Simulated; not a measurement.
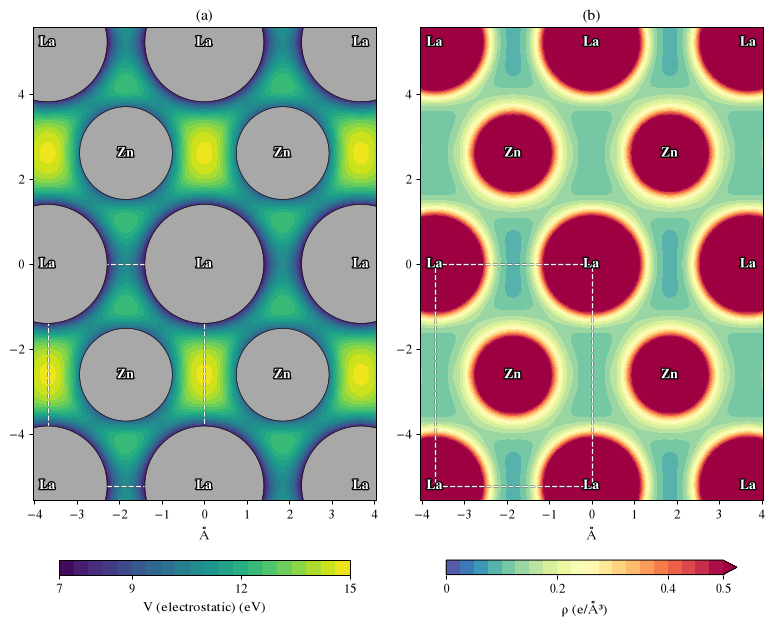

Figure 1: LaZn. (a) electrostatic potential energy of an electron; (b) valence charge density (pseudo) on the (11̄0) plane of the conventional cell. Grey discs cover the atomic cores in the potential map.

Space group Pm-3m; computed without spin polarisation.

The calculation used DFT PBEsol, scalar-relativistic, plane waves, PAW.

The density is the valence pseudo-density of a PAW calculation; it isn't the true density close to the nuclei.

Question: What does the map show?

Answer: The plane passes through La and Zn nuclei.
La–Zn (3.19 Å): ρ is about 0.15 e/Å³ halfway.
Between the atoms the lowest density in this plane is 0.09 e/Å³.
Outside the cores the potential energy rises away from the atoms and is highest about 1.8 Å from the nearest atoms; its zero is arbitrary.

Time and hardware: a run of the PBEsol cell relaxation behind this (2 atoms in its input) needed 8.5 s of wall time on one thread of AMD EPYC 9R45 (Zen 5). The host was shared, so the time is rough. The program was a development build.
